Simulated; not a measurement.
# How the lattice of Pd takes up heat

Palladium (Pd) in the cubic space group Fm3̄m, a = 3.875 Å. The phonons behind the curve were computed with PBEsol from force constants that density-functional perturbation theory gave on 4 × 4 × 4 wavevectors (a plane-wave cutoff of 420 eV and 24 × 24 × 24 k-points), at the computed lattice constants.

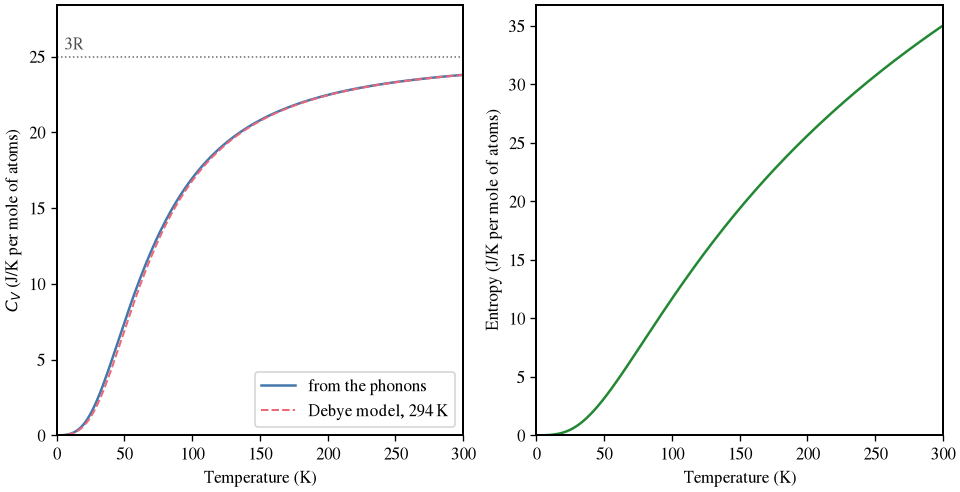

At 300 K the heat capacity is 23.8 J/K per mole of atoms, 95 % of the classical 3R = 24.9. Half of 3R is reached at 71 K and 90 % at 199 K. The highest phonon frequency is 235 cm⁻¹, which corresponds to 339 K: far below that temperature the stiffest modes are hardly excited. The dashed line is a Debye model with 294 K, taken from the second moment of the spectrum. It departs most near 47 K, where it is 0.5 J/K lower than the sum over the computed modes. The vibrational entropy at 300 K is 35.0 J/K per mole of atoms. All of this is harmonic, at constant volume.

Run time: 5.5 min on 4 threads of Arm Neoverse V2, shared host (DFPT phonons, PBEsol, Pd, 1 atom, k-mesh 24×24×24, cutoff 420 eV, q-mesh 4×4×4).
